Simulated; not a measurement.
# Sc_B (0) in a 54-atom cell of BP (F-43m), part 2 of 2

Wanted: the geometry of Sc_B at charge 0 in BP (F-43m), and the states that it brings. We take a cell of 54 host atoms with 1 B taken out and 1 Sc put in.

Plane-wave PAW DFT, r2SCAN; relaxation and single points of a defect supercell.

So far: Set-up; Geometry, r2SCAN.

### 2. Geometry, r2SCAN (continued)

Level of this step: plane-wave PAW DFT, r2SCAN; relaxation of all atoms of a defect supercell; PAW set soft_1.

Relaxation path (22 of 32):

```tsv
step	energy less that of the first step (eV)	largest force component (eV/Å)
1	0.0000	8.9256
2	-6.2968	3.7790
4	-8.4522	0.0640
5	-8.4539	0.0319
7	-8.4595	0.0524
8	-8.4670	0.1577
10	-8.5099	0.6844
11	-8.5701	0.0972
13	-8.5723	0.0091
14	-8.5723	0.0038
16	-8.5723	0.0016
17	-8.5723	0.0014
19	-8.5723	0.0059
20	-8.5724	0.0102
22	-8.5734	0.0329
23	-8.5775	0.1069
25	-8.5964	0.4967
26	-8.6194	0.1945
28	-8.6914	0.3928
29	-8.7629	0.4556
31	-8.8397	0.0411
32	-8.8405	0.0092
```

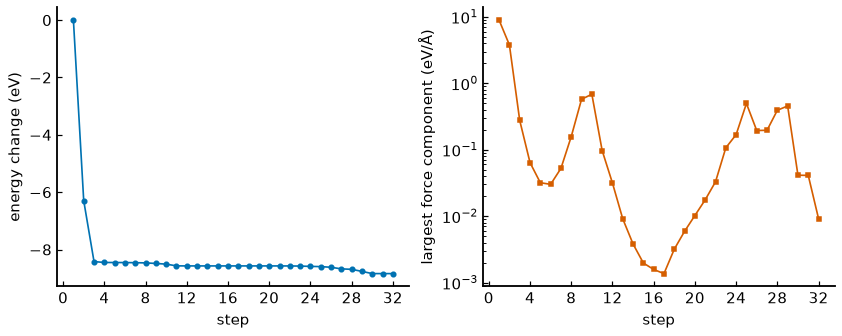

Energy and largest force along the relaxation.

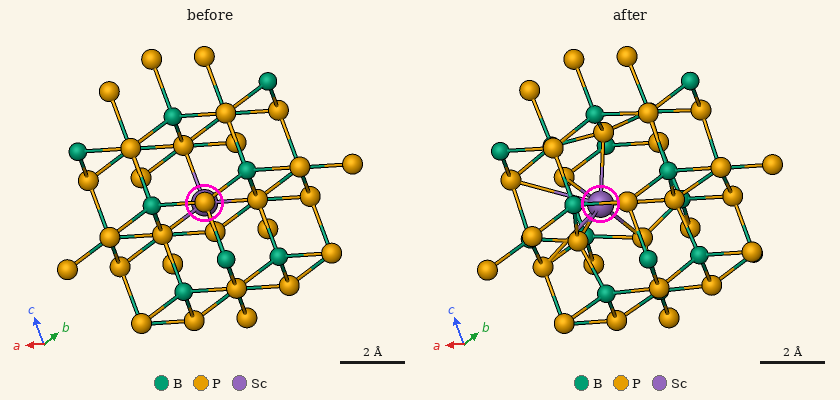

Before and after: the atoms that start within 5 Å of the centre. Sc47, which moves most, is ringed if it is among them.

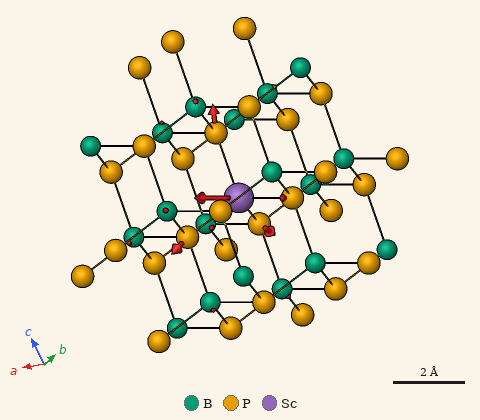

Displacements in the relaxation from the typed sites near the centre, exaggerated, the mean shift taken out; the longest in the cell stands for 0.95 Å.

The atoms that moved most (Å, from the sites as typed, ahead of the random displacement, the mean shift of all atoms taken out):

```tsv
atom	dx	dy	dz	length
Sc47	-0.551	0.550	-0.551	0.954
P22	-0.182	-0.327	-0.182	0.416
P24	0.326	0.183	-0.180	0.415
P40	-0.180	0.182	0.326	0.415
P28	-0.098	0.097	-0.098	0.169
B43	0.076	0.033	0.041	0.092
B11	0.041	0.033	0.076	0.092
B41	-0.036	-0.076	-0.036	0.091
```

The largest force component ends at 0.0092 eV/Å, within the tolerance of 0.02 eV/Å. The energy fell by 8.84 eV, counted from the randomly displaced start.

Neighbours of Sc47 at the end:

```tsv
atom	distance (Å)
P22	2.283
P24	2.284
P40	2.284
B37	2.557
B5	2.557
B41	2.557
P28	2.749
P36	2.942
P52	2.943
P54	2.944
```

### 3. Single point

This run also reports how far each state near the gap is spread.

q0.point/input.yaml reads:

```yaml
crystal:
  checkpoint: "../q0.relax.run"
  host: checkpoint
basis:
  ecutwfc: 500
  xc_grid: 2
hamiltonian:
  xc: r2scan
  pseudopotentials: { kind: paw, paw: { folder: soft_1 } }
kpoints:
  mp_grid: { grid: [2, 2, 2], shift: [0.5, 0.5, 0.5] }
scf:
  occupations: { method: fixed }
  max_iter: 60
output:
  forces: true
  eigenvalues: true
  charged_corrections:
    epsilon: 9.31
    static_epsilon: 9.42
    defect_position: [0.666667, 0.333333, 0.666667]
  eigenstates: { localisation: true }
  populations: true
  band_densities: [{ bands: [v1, v1] }, { bands: [c1, c1] }]
  write_density: true
  write_potential: true
  volumetric_format: npy
checkpoint:
  read: "../q0.relax.run"
  write: "../q0.point.run"
  compress: false
  write_wavefunctions: false
  write_every: 100000
```

The run is started by

```console
$ dft run input.yaml --threads 4 --pin off --max-ram 7536MiB --backend cpu --events-out ev --progress --plain --runs-dir out
```

Numbers of over 12 decimals in the logs are rounded to 6 here.

The program printed:

```text
[...]
crystal.checkpoint: the structure is that of <dir>, a `relax` run, at its step 32: its result, under r2scan at a charge of 0 e; 54 atoms read, 0 with a starting moment; crystal.structure_sha256 for this input is
[...]
Crystal: 54 atoms, lattice volume = 630.129 Å³
Basis set: ecut = 500 eV, 16049 PW (Γ), exchange–correlation on 144×144×144 points (8 copies of the dense FFT grid, shifted against one another)
Bands: 166, of which v1, the nominal top of the filled ones, is band 112 counted from 1 (111 counted from 0)
Symmetry: 1 space group operations
[...]
k-points: 4 of 8 (time reversal used)
[...]
SCF iter   1: F=—  HF=-26730.427195 eV  |F-HF|=—  |Δ(HF+E_count)|=         —  Δρ=2.71e-6  dr2=3.50e-8  dr2_τ=8.40e-10  ethr=4.95e-11  ⟨swp⟩=3.0  Hψ=1553  notcnv=0
[...]
SCF iter   2: F=-26730.427195 eV  HF=-26730.427195 eV  |F-HF|=7.50e-9  |Δ(HF+E_count)|=   1.22e-8  Δρ=1.72e-6  dr2=1.43e-8  dr2_τ=3.37e-10  ethr=1.56e-11  ⟨swp⟩=9.0  Hψ=3118  notcnv=0
SCF 1 converged in 2 iterations: F = -26730.427195 eV  dr2 = 1.43e-8
[...]
SCF converged after 2 iterations
Free energy (F): -26730.427195 eV
[...]
Internal energy: -26730.427195 eV  (E = F + TS)
E sigma→0 (E₀):  -26730.427195 eV
Fermi energy:    9.728330 eV
[...]
--- Forces (eV/Å), atoms counted from 1 ---
  atom   1  B     -0.00127071     0.00012795    -0.00322652
  atom   2  P      0.00427539     0.00306730     0.00393413
  [... 19 atoms left out ...]
  atom  22  P      0.00372087     0.00449461     0.00064146
  [... 1 atom left out ...]
  atom  24  P     -0.00647184     0.00105322    -0.00026396
  [... 3 atoms left out ...]
  atom  28  P      0.00254113    -0.00293580     0.00274461
  [... 6 atoms left out ...]
  atom  35  B     -0.00034607    -0.00216156    -0.00016214
  [... 1 atom left out ...]
  atom  37  B      0.00513483    -0.00509813     0.00417922
  [... 2 atoms left out ...]
  atom  40  P      0.00108838     0.00150345    -0.00313091
  atom  41  B      0.00461202    -0.00243817     0.00630540
  [... 5 atoms left out ...]
  atom  47  Sc    -0.00509634    -0.00180459    -0.00421683
  [... 3 atoms left out ...]
  atom  51  B     -0.00144013     0.00022939    -0.00234732
  [... 1 atom left out ...]
  atom  53  B     -0.00153454     0.00283528    -0.00149821
  [... 1 atom left out ...]
  max |Σ_I F_I| component: 2.77e-3 eV/Å
--- Band table (eV) ---
[...]
[... further k-points left out ...]
--- Löwdin populations: 54 sites ---
  site symbol       q [e]
     0      B      3.6373
     1      P      4.2461
  [... 19 atoms left out ...]
    21      P      4.5708
  [... 1 atom left out ...]
    23      P      4.5738
  [... 3 atoms left out ...]
    27      P      4.6660
  [... 6 atoms left out ...]
    34      B      3.6336
  [... 1 atom left out ...]
    36      B      3.6446
  [... 2 atoms left out ...]
    39      P      4.5738
    40      B      3.6443
  [... 5 atoms left out ...]
    46     Sc     10.4689
  [... 3 atoms left out ...]
    50      B      3.6337
  [... 1 atom left out ...]
    52      B      3.6351
  [... 1 atom left out ...]
  spilling = 0.008210 (of n_electrons = 224.000000)
--- Band densities, each state counted as filled ---
  window                                       electrons  max residual (eV)  cut levels
  bands: [v1, v1]                               2.000000             3.4e-9           0
  bands: [c1, c1]                               2.000000             1.9e-5           0
```

Wall time 28 s (4 threads of Arm Neoverse V1, shared host); peak memory 2.7 GiB; 1.8 min of CPU time.

From eigenstates.tsv, first k-point; energies on the run's zero. The participation number counts the atoms that a state is spread over, of 54; bands count from 0.

```tsv
spin	band	energy (eV)	occupation	participation	largest share on	share
both	106	8.189	2.00	42.7	P22	0.06
both	107	8.676	2.00	38.1	P28	0.07
both	108	8.771	2.00	39.5	P24	0.06
both	109	9.252	2.00	12.0	P22	0.22
both	110	9.634	2.00	21.0	P28	0.12
both	111	9.728	2.00	18.2	Sc47	0.14
both	112	11.269	0.00	46.2	Sc47	0.06
both	113	11.270	0.00	45.7	Sc47	0.06
both	114	11.375	0.00	50.0	P22	0.03
both	115	11.514	0.00	36.2	Sc47	0.09
both	116	11.611	0.00	46.3	Sc47	0.05
```

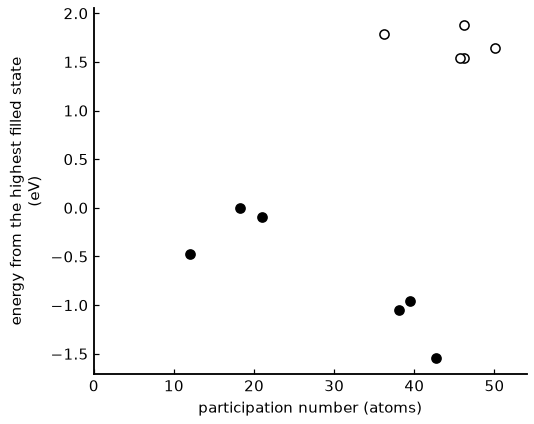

States next to the filling edge at the first k-point: energy against spread. Filled marks are occupied, open marks empty.

Under r2SCAN at the first k-point of a 2×2×2 shifted mesh, the highest filled state is spread over 18 of 54 atoms, and the lowest empty one, 1.54 eV above it, is spread over 46 of 54 atoms.

Löwdin populations of the atoms near the centre, and their excess over far atoms of the same element, which can also hold differences between inequivalent host sites (the log counts sites from 0):

```tsv
atom	distance from the centre (Å)	electrons	excess
Sc47	0.95	10.469	-
P28	1.79	4.666	0.389
P24	2.36	4.574	0.297
P22	2.37	4.571	0.294
P40	2.37	4.574	0.297
B35	3.15	3.634	-0.001
B53	3.16	3.635	0.001
B51	3.16	3.634	-0.001
```

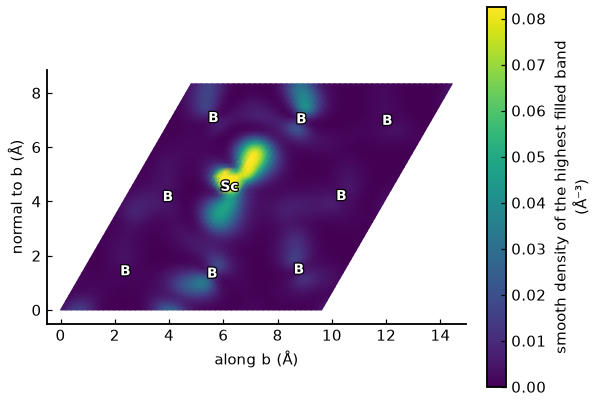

Smooth density of the highest filled band in the bc plane at fractional x = 0.667, through the centre, with atoms of B and Sc within 0.45 Å of it.

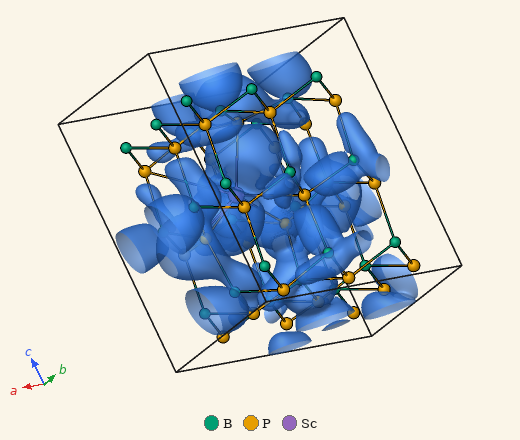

Surface of smooth density of the highest filled band = 0.0052 Å⁻³, which holds about 70 % of the integral of its size.

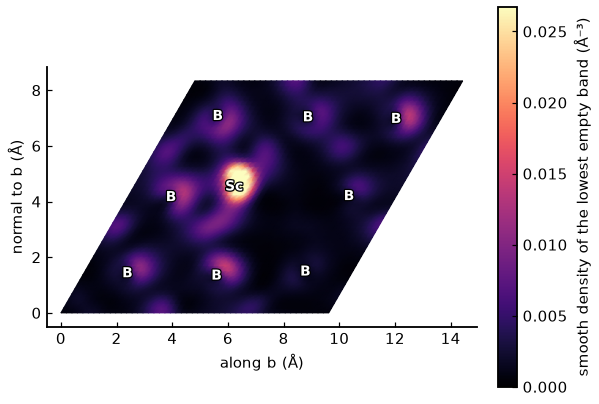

Smooth density of the lowest empty band in the bc plane at fractional x = 0.667, through the centre, with atoms of B and Sc within 0.45 Å of it.

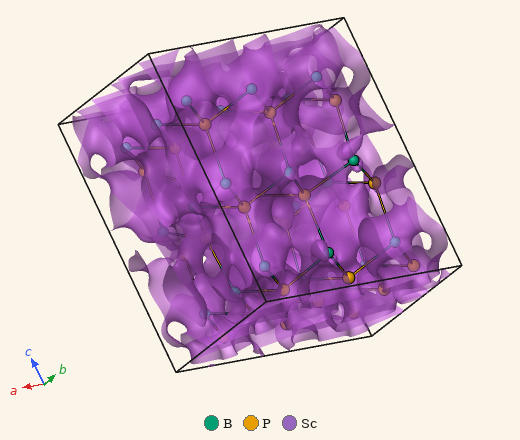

Surface of smooth density of the lowest empty band = 0.0029 Å⁻³, which holds about 70 % of the integral of its size.

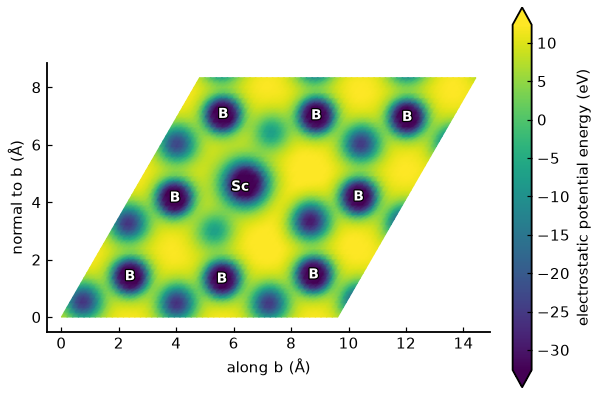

Electrostatic potential energy in the bc plane at fractional x = 0.667, through the centre, with atoms of B and Sc within 0.45 Å of it. With pseudopotentials it is smooth inside the atoms' cores, unlike the true potential.

From the caveats of place-levels on the r2SCAN run of this state at a 2×2×2 shifted mesh, each cut to its opening words:

- charge 0: its alignment with the host at atomic sites is doubtful: the mean over the far sites moves by +0.0926 eV from their farther parts to their nearer, more than [...]

### 4. Outcome

```json
{"charge": "0", "total moment": "none, the run has no spin polarisation", "energy gained in the first finished relaxation of this state as set up": "8.84 eV, from the randomly displaced start", "largest displacement from the ideal sites": "0.95 Å", "neighbours of Sc47": "P 2.28, P 2.28, P 2.28, B 2.56, B 2.56, B 2.56 Å", "move of Sc47 off its site": "0.95 Å", "highest filled state at the first k-point": "spread over 18 of 54 atoms", "lowest empty state at the first k-point": "1.54 eV above it, spread over 46 of 54 atoms"}
```

At charge 0 the cell relaxes by 8.84 eV from its start (a figure that depends in part on that start) in its first finished relaxation; after the last one (r2SCAN) atoms stand up to 0.95 Å from the ideal sites; at the first k-point the highest filled state is spread over 18 of 54 atoms and the lowest empty one lies 1.54 eV above it. place-levels (r2SCAN) holds charge 0 at 0 μB, and puts (0/−1) at 1.76 eV (with band filling) above the valence top, with a gap of 1.41 eV. The energy fell by 8.841 eV from the randomly displaced start; against the sites as typed, Sc47 ends farthest off, by 0.95 Å, once the mean shift is taken out. Sc47 ends 0.95 Å from where it was put, so the defect's name tells the start alone. Limits: r2SCAN makes the gap too small and tends to spread out bound carriers.

[Logs are printed without paths, hosts, clocks, repeated set-up lines and the standing remarks that a program may print on its own settings, such as how far it seeks lower states.]

[Hosts, paths, dates, database ids (printed as entryN), source tags and the programs' standing remarks are cut or masked in the printed files.]

[A defect's name tells the site on which it was built; relaxed atoms can leave that site.]

[For some hosts the program warned that the k-mesh of the response run may be too coarse for force constants and the static dielectric constant; such warnings are not shown here.]
